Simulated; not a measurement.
## Si2W: the spin part of the Knight shift

Wanted: spin susceptibility and spin part of the Knight shift of Si2W, from the response to a Zeeman field.

Main program and level: unnamed code; DFT, PBE, plane-wave PAW, default files (PAW set soft_2), collinear spin, scalar-relativistic.

## (1) Starting point

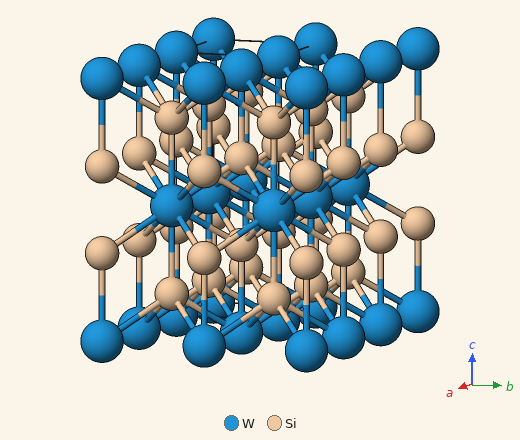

The cell as given, slightly off an axis (tungsten blue, silicon light orange). 3×2×1 cells are drawn. This picture shows the conventional cell, with its axes. Some periodic images of atoms are drawn too.

The cell is an entry of the Crystallography Open Database; it need not be the form that is stable at ambient conditions.

## (2) Applying a field to the spins

A field acting on the spins alone polarises the electrons at the Fermi level, and through exchange the cores. The spin density that this leaves at a nucleus gives the contact field (2μ₀/3) μB ρ_s, and its ratio to B is the isotropic contact shift K; the spin-dipolar anisotropy is not included. The field, 400 T, is far above laboratory fields so that the moment stands clear of numerical noise; it splits the spins by 46 meV, against a smearing of 50 meV. The net moment comes from states near the Fermi level, so the mesh must be dense.

input.yaml reads:

```yaml
crystal:
  lattice:
    - [-1.6069, 1.6069, 3.91495]
    - [1.6069, -1.6069, 3.91495]
    - [1.6069, 1.6069, -3.91495]
  atoms:
    - { symbol: W, position: [0.0, 0.0, 0.0] }
    - { symbol: Si, position: [0.6653, 0.6653, 0.0] }
    - { symbol: Si, position: [0.3347, 0.3347, 0.0] }
kpoints:
  mp_grid: { grid: [19, 19, 19] }
scf:
  lower_state_search: "off"
  occupations: { method: fermi_dirac, width: 0.05 }
  convergence: { dr2_threshold: 1.0e-10 }
hamiltonian:
  xc: pbe
output:
  efg: { contact_densities: true }
  forces: true
  dos: { de: 0.02 }
  write_density: true
  write_potential: true
  elf: true
  volumetric_format: npy
magnetization:
  spin_polarized: true
  magnetic_field: 400
```

Launch:

```console
$ dft run input.yaml --threads 2 --pin off --max-ram 4096MiB --backend cpu --events-out ev --progress --plain --runs-dir out
```

Numbers of over 12 decimals in the logs are rounded to 6 here.

Log:

```text
[a pick of lines, long numbers rounded; other set-up, energy and force rows are left out]
Functional definition: PBE
Basis set: ecut = 420 eV, 793 PW (Γ), exchange–correlation on 64×64×64 points (8 copies of the dense FFT grid, shifted against one another)
Symmetry: 16 space group operations
k-points: 550 of 6859
SCF iter   1: F=—  HF=-11657.731417 eV  |F-HF|=—  |Δ(HF+E_count)|=         —  Δρ=2.48e-2 (↑2.48e-2 ↓2.48e-2)  dr2=1.02e0  dr2_m=4.61e-6  M=0.007 μB ∫|m|=0.007 μB  β_m=1.00  ethr=3.10e-3  ⟨swp⟩=5.4  Hψ=106006  notcnv=0  defer=17
preconditioner: auto → Kerker (q_TF=auto, 2.465 Å⁻¹)  [metal: Δε(μ)=0.012 eV  Ē_g=9.368 eV  σ=0.050 eV  W_gap=0.06  n_scr=10 (ndim 8)  ℏωp=21.8 eV  f_vac=0.000  D(μ)=0.29/eV (n_scr^D=0)]
SCF iter   2: F=—  HF=-11656.614000 eV  |F-HF|=—  |Δ(HF+E_count)|=    1.12e0  Δρ=2.90e-2 (↑1.85e-2 ↓2.90e-2)  dr2=4.99e-1  dr2_m=1.11e-1  M=1.091 μB ∫|m|=1.091 μB  ethr=3.10e-3  ⟨swp⟩=2.0  Hψ=31592  notcnv=0  defer=938
SCF iter   3: F=—  HF=-11657.467064 eV  |F-HF|=—  |Δ(HF+E_count)|=         —  Δρ=2.69e-2 (↑2.69e-2 ↓1.93e-2)  dr2=4.20e-1  dr2_m=9.18e-2  M=0.065 μB ∫|m|=0.112 μB  β_m=0.30  ethr=2.27e-3  ⟨swp⟩=1.0  Hψ=17416  notcnv=0  defer=1121
SCF iter   4: F=—  HF=-11657.451614 eV  |F-HF|=—  |Δ(HF+E_count)|=   1.55e-2  Δρ=1.92e-2 (↑1.92e-2 ↓1.48e-2)  dr2=1.96e-1  dr2_m=4.89e-2  M=0.041 μB ∫|m|=0.081 μB  β_m=0.30  ethr=1.91e-3  ⟨swp⟩=2.0  Hψ=21074  notcnv=0  defer=1195
SCF iter   5: F=—  HF=-11657.463794 eV  |F-HF|=—  |Δ(HF+E_count)|=         —  Δρ=4.61e-3 (↑4.61e-3 ↓4.59e-3)  dr2=3.79e-2  dr2_m=2.27e-6  M=0.005 μB ∫|m|=0.005 μB  β_m=1.00  ethr=8.90e-4  ⟨swp⟩=5.4  Hψ=79993  notcnv=0  defer=296
SCF iter   6: F=—  HF=-11657.460079 eV  |F-HF|=—  |Δ(HF+E_count)|=   3.71e-3  Δρ=3.41e-3 (↑3.41e-3 ↓3.40e-3)  dr2=1.85e-2  dr2_m=3.65e-8  M=0.005 μB ∫|m|=0.005 μB  β_m=0.30  ethr=1.72e-4  ⟨swp⟩=1.0  Hψ=27500  notcnv=0  defer=1206
SCF iter   7: F=—  HF=-11657.456621 eV  |F-HF|=—  |Δ(HF+E_count)|=   3.46e-3  Δρ=1.07e-3 (↑1.06e-3 ↓1.07e-3)  dr2=1.61e-3  dr2_m=5.05e-8  M=0.005 μB ∫|m|=0.005 μB  β_m=0.30  ethr=8.42e-5  ⟨swp⟩=2.5  Hψ=27816  notcnv=0  defer=1206
SCF iter   8: F=—  HF=-11657.456130 eV  |F-HF|=—  |Δ(HF+E_count)|=   4.92e-4  Δρ=1.09e-4 (↑1.09e-4 ↓1.09e-4)  dr2=1.20e-5  dr2_m=2.62e-8  M=0.005 μB ∫|m|=0.005 μB  β_m=0.30  ethr=7.33e-6  ⟨swp⟩=2.7  Hψ=28290  notcnv=0  defer=1206
SCF iter   9: F=—  HF=-11657.456125 eV  |F-HF|=—  |Δ(HF+E_count)|=   5.02e-6  Δρ=7.77e-5 (↑7.72e-5 ↓7.77e-5)  dr2=4.10e-6  dr2_m=1.64e-8  M=0.005 μB ∫|m|=0.005 μB  β_m=0.30  ethr=5.45e-8  ⟨swp⟩=1.4  Hψ=19617  notcnv=0  defer=1206
SCF iter  10: F=—  HF=-11657.456125 eV  |F-HF|=—  |Δ(HF+E_count)|=   1.57e-7  Δρ=5.92e-5 (↑5.84e-5 ↓5.92e-5)  dr2=2.43e-6  dr2_m=1.02e-8  M=0.005 μB ∫|m|=0.005 μB  β_m=0.65  ethr=1.86e-8  ⟨swp⟩=1.0  Hψ=17381  notcnv=0  defer=1206
SCF iter  11: F=—  HF=-11657.456125 eV  |F-HF|=—  |Δ(HF+E_count)|=   3.88e-7  Δρ=4.62e-6 (↑4.46e-6 ↓4.62e-6)  dr2=2.56e-8  dr2_m=1.62e-10  M=0.005 μB ∫|m|=0.005 μB  β_m=0.74  ethr=1.10e-8  ⟨swp⟩=2.1  Hψ=25109  notcnv=0  defer=1206
SCF iter  12: F=—  HF=-11657.456125 eV  |F-HF|=—  |Δ(HF+E_count)|=   7.50e-9  Δρ=1.87e-6 (↑1.87e-6 ↓1.77e-6)  dr2=5.37e-9  dr2_m=2.33e-11  M=0.005 μB ∫|m|=0.005 μB  β_m=0.87  ethr=1.16e-10  ⟨swp⟩=2.2  Hψ=26581  notcnv=0  defer=1206
SCF iter  13: F=—  HF=-11657.456125 eV  |F-HF|=—  |Δ(HF+E_count)|=  2.06e-10  Δρ=3.21e-7 (↑3.12e-7 ↓3.21e-7)  dr2=1.80e-10  dr2_m=1.42e-13  M=0.005 μB ∫|m|=0.005 μB  β_m=0.94  ethr=2.44e-11  ⟨swp⟩=2.3  Hψ=24340  notcnv=0  defer=1206
SCF iter  14: F=-11657.456125 eV  HF=-11657.456125 eV  |F-HF|=1.82e-12  |Δ(HF+E_count)|=  3.64e-11  Δρ=7.02e-8 (↑7.02e-8 ↓6.94e-8)  dr2=6.19e-12  dr2_m=8.53e-15  M=0.005 μB ∫|m|=0.005 μB  β_m=0.97  ethr=1.00e-12  ⟨swp⟩=9.7  Hψ=92288  notcnv=0
SCF iter  15: F=-11657.456125 eV  HF=-11657.456125 eV  |F-HF|=0.00e0  |Δ(HF+E_count)|=    0.00e0  Δρ=7.78e-9 (↑7.26e-9 ↓7.78e-9)  dr2=6.71e-14  dr2_m=5.62e-16  M=0.005 μB ∫|m|=0.005 μB  ethr=1.00e-12  ⟨swp⟩=3.6  Hψ=61501  notcnv=0
SCF converged after 15 iterations
Magnetization: 0.0050 μB (11.0025 up, 10.9975 down)
Absolute magnetization: 0.0051 μB (∫|ρ↑−ρ↓|, with the PAW one-centre terms)
Per-site moments (μB) at R_I (Å): [(0.00256842, 1.078782), (0.000502421, 1.06778303775), (0.000502421, 1.06778303775)]
Free energy (F): -11657.456125 eV
Fermi energy:    16.743567 eV
--- Forces (eV/Å), atoms counted from 1 ---
--- PAW observables at the nuclei: V_zz in 10²¹ V/m², potentials from the cell's mean, atoms counted from 1 ---
  atom   1  W  V_zz =   -16.697377   η = 0.0000   by run symmetry: allowed
            electrostatic potential = -14813.103737 V   contact ρ = 8821964.151009 e/Å³   contact ρ_s (e/Å³): all electrons -0.018430, valence -0.019111
  atom   2  Si V_zz =    -0.917633   η = 0.0000   by run symmetry: allowed
            electrostatic potential = -1370.482303 V   contact ρ = 12810.111919 e/Å³   contact ρ_s (e/Å³): all electrons -0.000360, valence -0.000295
  atom   3  Si V_zz =    -0.917633   η = 0.0000   by run symmetry: allowed
            electrostatic potential = -1370.482303 V   contact ρ = 12810.111919 e/Å³   contact ρ_s (e/Å³): all electrons -0.000360, valence -0.000295
--- Band table (eV; the first three rows and the last of 1100) ---
  k-point 0 ↑: bands = ["-57.0553", "-21.3573", "-21.3336", "-21.3336", "2.6484", "9.8696", "12.9875", "13.3994", "13.8795", "13.8795", "17.3342", "19.4749", "19.6600", "19.7962", "19.7962", "21.3517", "22.4223"]
  k-point 1 ↑: bands = ["-57.0548", "-21.3562", "-21.3394", "-21.3387", "2.7385", "9.9520", "12.6571", "13.4189", "13.6430", "14.2263", "16.8669", "19.3363", "19.8646", "19.8899", "19.9396", "21.3540", "22.5002"]
  k-point 2 ↑: bands = ["-57.0537", "-21.3560", "-21.3534", "-21.3530", "3.0053", "10.1867", "12.1568", "13.0679", "13.4810", "14.7226", "15.8346", "19.1290", "20.0473", "20.0890", "20.5270", "21.2610", "22.8525"]
  k-point 549 ↓: bands = ["-57.0073", "-21.3261", "-21.2925", "-21.2859", "4.9972", "5.7932", "12.8685", "14.0583", "15.8343", "16.0221", "16.1881", "16.2863", "17.6438", "21.3685", "21.7863", "22.8987", "24.0587"]
```

Run time: 77 s. Hardware: 2 threads of Arm Neoverse N1, shared host; peak memory 0.83 GiB; 2.5 min of CPU time.

The moment is 0.00504 μB a cell, a spin susceptibility of 2.35 × 10⁻⁶ emu per mole of atoms. With 7.769 T for 1 e/Å³:

```csv
site,nucleus,contact shift (ppm),from valence states,rest (mostly cores)
W,183W,-358,-371,13
Si,29Si,-7.0,-5.7,-1.3
```

The split depends on the files: semicore shells that they treat as valence count in the first part.

## (3) Is the response linear?

The shift is a ratio that holds only while the moment grows in step with the field, so the field is doubled.

input.yaml, as its differences from that of step 2:

```diff
@@ -20,9 +20,4 @@
   forces: true
-  dos: { de: 0.02 }
-  write_density: true
-  write_potential: true
-  elf: true
-  volumetric_format: npy
 magnetization:
   spin_polarized: true
-  magnetic_field: 400
+  magnetic_field: 800
```

Log:

```text
[a pick of lines, long numbers rounded; other set-up, energy and force rows are left out]
[...]
Basis set: ecut = 420 eV, 793 PW (Γ), exchange–correlation on 64×64×64 points (8 copies of the dense FFT grid, shifted against one another)
[... 1 set-up line as in the run before ...]
k-points: 550 of 6859
[...]
SCF converged after 13 iterations
Magnetization: 0.0102 μB (11.0051 up, 10.9949 down)
Absolute magnetization: 0.0103 μB (∫|ρ↑−ρ↓|, with the PAW one-centre terms)
Per-site moments (μB) at R_I (Å): [(0.00522482, 1.078782), (0.00100745, 1.06778303775), (0.00100745, 1.06778303775)]
Free energy (F): -11657.456302 eV
Fermi energy:    16.743014 eV
--- Forces (eV/Å), atoms counted from 1 ---
[...]
atom   1  W  V_zz =   -16.703969   η = 0.0000   by run symmetry: allowed
[...]
atom   2  Si V_zz =    -0.917377   η = 0.0000   by run symmetry: allowed
[...]
atom   3  Si V_zz =    -0.917377   η = 0.0000   by run symmetry: allowed
[...]
```

Wall time 57 s (2 threads); peak memory 0.84 GiB; 1.8 min of CPU time.

The moment goes from 0.00504 to 0.0102 μB, a factor of 2.02, and the shift of W from -358 to -361 ppm. The response is linear on all sites, to 3 % of the larger of shift and valence part or 3 ppm; the largest move is -3 ppm, on W.

## (4) Other settings

Each row names what differs in the settings from the first run, the PAW files staying the same unless named (PBE, default files (PAW set soft_2), mesh 19×19×19, fermi dirac smearing of 0.05 eV, cutoff 420 eV, 400 T). Shifts in ppm; times on 2 threads of Arm Neoverse N1, shared host.

```
                  run     time  χ_s (10⁻⁶ emu/mol)     W    Si
            first run     77 s                2.35  -358  -7.0
       volume × 0.960     54 s                2.22  -368   -14
r2SCAN, cutoff 500 eV  3.4 min                1.85  -299  -5.3
   fermi dirac 0.1 eV     72 s                3.23  -434    44
```

## (5) What came out

```json
{"183W contact shift": "-358 ppm", "29Si contact shift": "-7.0 ppm", "spin susceptibility": "2.35 × 10⁻⁶ emu per mole of atoms"}
```

What this shows: The spin part of the Knight shift is -358 ppm on W and -7.0 ppm on Si in the first run. For its size, with shifts under 60 ppm counted as 60, Si moves most with the settings. Widening the smearing to 0.1 eV changes the shift of Si by +51 ppm. No row of the table has a finer mesh on this cell, so the value may still hold a sampling error. Another functional changes the shift of Si by +2 ppm (r2SCAN, with its higher cutoff). Over the rows of this table on the first cell the shift spans -434 to -299 ppm on W and -7.0 to 44 ppm on Si. On Si the runs differ even in sign. 1 further run of this session (failed, refused or on trial settings) is not shown. The orbital shift is left out; on d- and f-block metals such as W it can be large. Spin-orbit coupling is missing.

[Logs are printed without paths, hosts, clocks, repeated set-up lines and the standing remarks that a program may print on its own settings, such as how far it seeks lower states.]

[Hosts, paths, dates, database ids (printed as entryN), source tags and the programs' standing remarks are cut or masked in the printed files.]
